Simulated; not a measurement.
# O_i in Al₂O₃ by LDA and PBEsol

An O interstitial, placed in a void with 5 neighbours (O_i) in Al₂O₃ (R3̄c), in a supercell of 80 atoms, run with LDA and with PBEsol, both on PBEsol geometries, the first with the zone centre alone, the second with 2 × 2 × 2 k-points. Chemical potentials are those of the pure elements in each functional. For O this is the O-rich limit, where the defect costs the least; other conditions shift all charge states alike. Each panel has its own valence edge at zero. The table lists the levels that lie inside the gap in both.

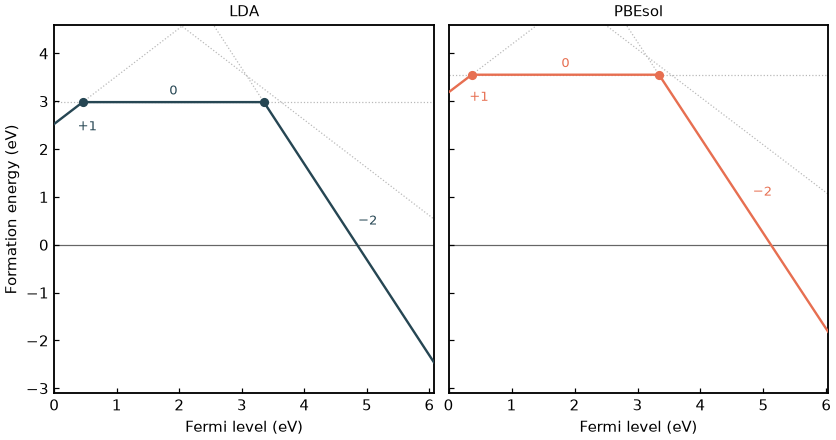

```
level above the valence edge (eV)   LDA  PBEsol
                          ε(+1/0)  0.45    0.37
                          ε(0/−2)  3.35    3.34
                              gap  6.07    6.03
```

The gap goes from 6.07 to 6.03 eV. Through the gap the lowest state goes +1 → 0 → −2 in both. Of the levels inside both gaps, counted from each one's valence edge, ε(+1/0) moves the most, down by 0.09 eV. Under these conditions the neutral defect costs 2.98 eV in LDA and 3.56 eV in PBEsol. The k-points differ too, so differences of a tenth of an eV needn't come from the functional. Charge states from +1 to −2 were run. Only this site was run; in some charge states another one may be lower. Where a line runs below zero the crystal would take up the defect until the Fermi level has moved. Dotted lines continue the other charge states.

Unless a measurement is named, the values are calculated.

Wall times in the study that this comes from, which may hold more runs than are used here, all on 4 threads of Intel Xeon Platinum 8375C at 2.90GHz (Ice Lake), shared host:

| run | level | formula | atoms | charge | k-mesh | cutoff | runs | wall time |
| --- | --- | --- | --- | --- | --- | --- | --- | --- |
| cell relaxation | PBEsol | Al2O3 | 10 | 0 | 7×7×7 | 420 eV | 1 | 8.5 s |
| DFPT phonons | PBEsol | Al2O3 | 10 | 0 | 6×6×6 | 420 eV | 1 | 60 s |
| relaxation of atoms | PBEsol | Al32O49 | 81 | -2 to 0 | 1×1×1 | 420 eV | 2 | 33 to 59 s each |
| relaxation of atoms | PBEsol, spin-polarised | Al32O49 | 81 | -2 to +1 | 1×1×1 | 420 eV | 4 | 33 s to 2.7 min each |
| relaxation of atoms and bands | PBEsol | Al2O3 | 10 | 0 | 2×2×2 | 420 eV | 1 | 2.5 s |
| SCF, from a saved state | PBEsol | Al32O49 | 81 | -2 to 0 | 2×2×2 | 420 eV | 2 | 35 to 41 s each |
| SCF and fields at the nuclei, from a saved state | PBEsol, spin-polarised | Al32O49 | 81 | -2 to +1 | 2×2×2 | 420 eV | 4 | 81 to 94 s each |
| SCF and bands | PBEsol | Al2O3 | 10 | 0 | 4×4×4 | 420 eV | 1 | 2.6 s |
| place-levels (post-processing) | PBEsol | Al32O49 | 81 | 0 | – | – | 1 | 0.45 s |
| SCF | LDA | Al32O49 | 81 | -2 to 0 | 1×1×1 | 420 eV | 2 | 5.8 to 6 s each |
| SCF and fields at the nuclei | LDA, spin-polarised | Al32O49 | 81 | -2 to +1 | 1×1×1 | 420 eV | 4 | 18 to 19 s each |
| SCF and bands | LDA | Al2O3 | 10 | 0 | 2×2×2 | 420 eV | 1 | 2.3 s |
| place-levels (post-processing) | LDA | Al32O49 | 81 | 0 | – | – | 1 | 0.42 s |

Each time is that of one step. Some steps read the files of earlier runs, which need not all be listed here.
